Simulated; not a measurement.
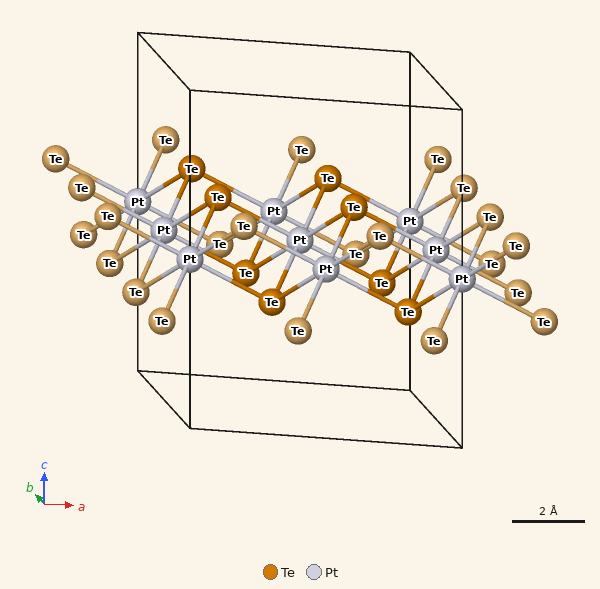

**Figure 1.** The structure (ball-and-stick view of the 2 × 2 repeat of the cell, with the vacuum cut short, seen slightly off an axis; neighbours outside the cell are drawn fainter). Near neighbours in the crystal (not all of them lie inside the picture): Te has 3 Pt at 2.66 Å; Pt has 6 Te at 2.66 Å.

Run report: PtTe2, single-point calculation

System: PtTe2 (slab, 3 atoms in the cell).
Method: DFT PBE, scalar-relativistic, plane waves, PAW; levels and slopes on a dense k mesh at the converged density, no spin polarisation.

The structure derives from an entry of the Crystallography Open Database. Figures and captions count atoms from 1; the log counts them from 0 in places.

**The program's output**
```
Engine: dft, aarch64-unknown-linux-gnu
Pseudopotentials: kind: paw
Pseudopotential: Te, paw, valence charge 16, recommended cutoff 420 eV (normal), Te.paw
Pseudopotential: Pt, paw, valence charge 18, recommended cutoff 420 eV (normal), Pt.paw
Functional definition: PBE
  parameter kappa = 0.804
  parameter beta = 0.06672455060314922
  exchange = pbe_x(kappa = kappa, mu = beta*pi^2/3)
  correlation = pbe_c(beta = beta)
Crystal: 3 atoms, lattice volume = 218.194 Å³
Basis set: ecut = 420 eV, 4289 PW (Γ), exchange–correlation on 54×54×216 points (8 copies of the dense FFT grid, shifted against one another)
Bands: 30, of which v1, the nominal top of the filled ones, is band 25 counted from 1 (24 counted from 0)
Symmetry: 12 space group operations
Space group: P-3m1 (ITA 164), of the structure as read, at distance tolerance 6.0e-5 Å
k-points: 61 of 576
Non-local potential: Te, projectors of the file, l = 0: 2, l = 1: 2, l = 2: 2, l = 3: 2
Non-local potential: Pt, projectors of the file, l = 0: 3, l = 1: 2, l = 2: 2, l = 3: 1
PAW form: soft (Blöchl's): semilocal exchange-correlation on the pseudo side does not see the compensation charge
PAW one-centre angular grid: Te, 590 points (default); XC on 64 Gauss nodes
PAW one-centre angular grid: Pt, 590 points (default); XC on 64 Gauss nodes
Initial density: superposition of atomic densities (neutral atoms: chi_scale 0, normalization atom), corrected by the library's trained network
Initial wavefunctions: pseudopotential atomic-orbital guess
Functional: x = pbe(κ = 0.804, μ = 0.2195149727645171), c = pbe(β = 0.06672455060314922)
SCF iter   1: F=—  HF=-26483.929602 eV  |F-HF|=—  |Δ(HF+E_count)|=         —  Δρ=1.96e-3  dr2=9.42e-3  ethr=1.77e-3  ⟨swp⟩=9.7  Hψ=9249  notcnv=0
preconditioner: auto → Resta (q_TF=auto, 2.134 Å⁻¹)  ε∞=2.9  [insulator: Δε(μ)=0.825 eV  Ē_g=8.546 eV  σ=0.050 eV  W_gap=1.00  n_scr=40 (ndim 8)  ℏωp=11.8 eV  f_vac=0.611  D(μ)=0.00/eV (n_scr^D=0)  ε∞_Penn≈2.9  vacuum switching on, ρ_ref=5.3e-3 e/Å³]
SCF iter   2: F=—  HF=-26483.928767 eV  |F-HF|=—  |Δ(HF+E_count)|=   8.35e-4  Δρ=9.68e-4  dr2=4.89e-3  ethr=1.88e-5  ⟨swp⟩=3.0  Hψ=4499  notcnv=0  defer=61
SCF iter   3: F=—  HF=-26483.928292 eV  |F-HF|=—  |Δ(HF+E_count)|=   4.76e-4  Δρ=4.71e-4  dr2=4.93e-4  ethr=9.77e-6  ⟨swp⟩=2.0  Hψ=2221  notcnv=0  defer=61
SCF iter   4: F=—  HF=-26483.928605 eV  |F-HF|=—  |Δ(HF+E_count)|=   3.14e-4  Δρ=9.06e-5  dr2=3.33e-5  ethr=9.87e-7  ⟨swp⟩=2.4  Hψ=2730  notcnv=0  defer=62
SCF iter   5: F=—  HF=-26483.928587 eV  |F-HF|=—  |Δ(HF+E_count)|=   1.84e-5  Δρ=3.09e-5  dr2=2.68e-6  ethr=6.66e-8  ⟨swp⟩=2.1  Hψ=2334  notcnv=0  defer=61
SCF iter   6: F=—  HF=-26483.928677 eV  |F-HF|=—  |Δ(HF+E_count)|=   8.95e-5  Δρ=7.48e-6  dr2=1.85e-7  ethr=5.36e-9  ⟨swp⟩=2.0  Hψ=2490  notcnv=0  defer=60
SCF iter   7: F=—  HF=-26483.928677 eV  |F-HF|=—  |Δ(HF+E_count)|=   2.22e-7  Δρ=1.67e-6  dr2=1.39e-8  ethr=3.69e-10  ⟨swp⟩=2.0  Hψ=2445  notcnv=0  defer=60
SCF iter   8: F=—  HF=-26483.928677 eV  |F-HF|=—  |Δ(HF+E_count)|=   7.63e-9  Δρ=2.80e-7  dr2=2.65e-10  ethr=2.79e-11  ⟨swp⟩=2.0  Hψ=2432  notcnv=0  defer=60
SCF iter   9: F=—  HF=-26483.928677 eV  |F-HF|=—  |Δ(HF+E_count)|=  2.69e-10  Δρ=8.38e-8  dr2=3.90e-11  ethr=1.00e-12  ⟨swp⟩=2.0  Hψ=2401  notcnv=0  defer=60
SCF iter  10: F=-26483.928677 eV  HF=-26483.928677 eV  |F-HF|=3.64e-12  |Δ(HF+E_count)|=  2.18e-11  Δρ=1.96e-8  dr2=6.48e-13  ethr=1.00e-12  ⟨swp⟩=14.7  Hψ=10477  notcnv=0
SCF 1 converged in 10 iterations: F = -26483.928677 eV  dr2 = 6.48e-13
  greatest PAW one-centre occupation: 1.000 electrons in one spin orbital (limit 2), on the Pt atom at site 2 (counted from 0), in its partial waves of l = 0
```

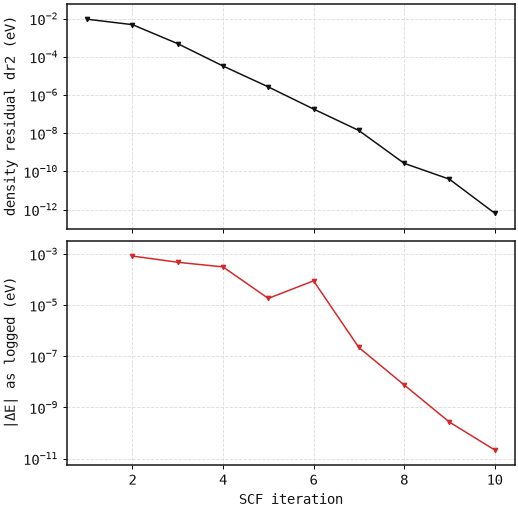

**Figure 2.** Convergence of the self-consistent field: density residual dr2 and size of the energy change against the SCF iteration. The residual falls at every step.

```
NSCF: frozen V_eff on 271 k-points
SCF converged after 10 iterations
Free energy (F): -26483.928677 eV
Harris-Foulkes:  -26483.928677 eV  (|F-HF|=3.64e-12)
Internal energy: -26483.928677 eV  (E = F + TS)
E sigma→0 (E₀):  -26483.928677 eV
Fermi energy:    1.708397 eV
--- Per-component energies (eV) ---
  E_band       = -1296.739035
  E_kinetic    = 1001.735368
  E_local      = -27541.497733  (includes V_loc(G=0)·N_el)
  E_nonlocal   = -421.726731
  E_hartree    = 13613.609782
  E_xc         = -511.578892
  E_vxc        = -512.699303  (∫ρ·V_xc dr)
  E_paw        = -18779.403829  (= ΣΔE_a)
  E_vpaw       = -1049.770088  (= ΣTr[D̂ρ^β])
  E_aug_tail   = -0.000134  (compensation charges beyond the density's cutoff)
  E_ewald      = 6154.933492
  E_smearing   = -0.000000  (= −TS)
  E_closure    = 0.000000  (closes the sum)
  Σ components = -26483.928677   (vs F -26483.928677, Δ=0.00e0)
--- Forces (eV/Å), atoms counted from 1 ---
  atom   1  Te    -0.00000000    -0.00000000     1.02438788
  atom   2  Te     0.00000000     0.00000000    -1.02438788
  atom   3  Pt    -0.00000000     0.00000000     0.00000000
  max |Σ_I F_I| component: 8.84e-29 eV/Å
--- Band table (eV; the first three rows and the last of 61) ---
  k-point 0: bands = ["-97.5974", "-51.8742", "-51.8742", "-51.7279", "-35.6370", "-35.6370", "-35.6349", "-35.6349", "-35.6029", "-35.6029", "-35.5875", "-35.5875", "-35.5800", "-35.5783", "-11.8948", "-9.4872", "-4.1693", "-4.1693", "-3.8560", "-2.2095", "-2.2095", "-0.4839", "0.7645", "1.1947", "1.1947", "3.7540", "3.7540", "5.1424", "5.2190", "6.2274"]
  k-point 1: bands = ["-97.5974", "-51.8743", "-51.8742", "-51.7279", "-35.6370", "-35.6370", "-35.6350", "-35.6349", "-35.6028", "-35.6028", "-35.5877", "-35.5875", "-35.5799", "-35.5783", "-11.8751", "-9.4896", "-4.1712", "-4.1584", "-3.8406", "-2.2249", "-2.2199", "-0.5257", "0.7979", "1.1263", "1.1764", "3.5881", "3.7212", "5.1954", "5.3321", "6.2827"]
  k-point 2: bands = ["-97.5974", "-51.8744", "-51.8743", "-51.7279", "-35.6368", "-35.6368", "-35.6352", "-35.6347", "-35.6028", "-35.6025", "-35.5881", "-35.5876", "-35.5798", "-35.5781", "-11.8165", "-9.4969", "-4.1754", "-4.1265", "-3.7951", "-2.2731", "-2.2489", "-0.6515", "0.8729", "0.9724", "1.1175", "3.2117", "3.6396", "5.3324", "5.5448", "6.3709"]
  k-point 60: bands = ["-97.5973", "-51.8766", "-51.8766", "-51.7276", "-35.6365", "-35.6345", "-35.6345", "-35.6311", "-35.6052", "-35.5963", "-35.5963", "-35.5871", "-35.5759", "-35.5759", "-9.8628", "-9.8628", "-4.6201", "-3.9140", "-3.9140", "-2.5153", "-2.5153", "-1.9753", "-1.1206", "-0.4563", "-0.4563", "2.5401", "2.5401", "6.0476", "8.0667", "8.0667"]
```

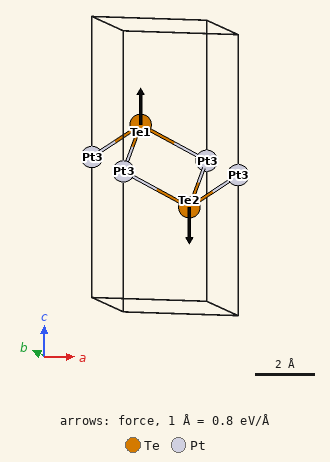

**Figure 3.** Forces on the atoms as black arrows (ball-and-stick view of the cell of the calculation, with the vacuum cut short, seen slightly off an axis; atoms are numbered from 1 in the order of the input). The largest act on Te1, Te2 (1.02 eV/Å). The geometry is not a stationary point of this energy.

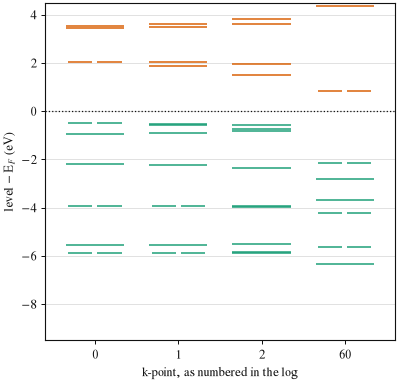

**Figure 4.** Kohn–Sham levels near the Fermi level (dotted) at the few k-points that the log prints; levels within 0.02 eV of each other stand side by side. Among these points the highest filled and lowest empty levels are 1.35 eV apart; the gap on the full mesh, 0.80 eV, has an edge at a point that isn't printed.

The run was set up as follows.

**The input**
```yaml
crystal:
  lattice:
    - [4.01799997, 0.0, 0.0]
    - [-2.00899998, 3.47969005, 0.0]
    - [0.0, 0.0, 15.606]
  atoms:
    - { symbol: Te, position: [0.33333333, 0.66666667, 0.58349353] }
    - { symbol: Te, position: [0.66666667, 0.33333333, 0.41650647] }
    - { symbol: Pt, position: [0.0, 0.0, 0.5] }
basis:
  ecutwfc: 420
kpoints:
  mp_grid: { grid: [24, 24, 1] }
hamiltonian:
  xc: pbe
scf:
  occupations: { method: gaussian, width: 0.05 }
output:
  forces: true
  eigenvalues: true
  eigenstates:
    nscf_kmesh: { grid: [54, 54, 1] }
    top_band: c6
    de_dk: true
    localisation: true
checkpoint:
  write: ck
  compress: false
  write_wavefunctions: false
  write_every: 100000
```

Command:
```bash
dft run input.yaml --threads 1 --pin off --max-ram 3072MiB --backend cpu --events-out ev --progress --plain --runs-dir out
```

**Key numbers**

```tsv
quantity	value
outcome	converged
electrons treated	50
free energy	−26483.9287 eV
Fermi energy	1.708 eV
gap on the k-point mesh	0.80 eV
largest force (length of the vector)	1.024 eV/Å
hardware	1 thread of Arm Neoverse V1, 24 GiB of memory available, shared host
wall time	1.8 min
peak memory	1 GiB
```

Spin–orbit coupling is left out, which matters for Pt.
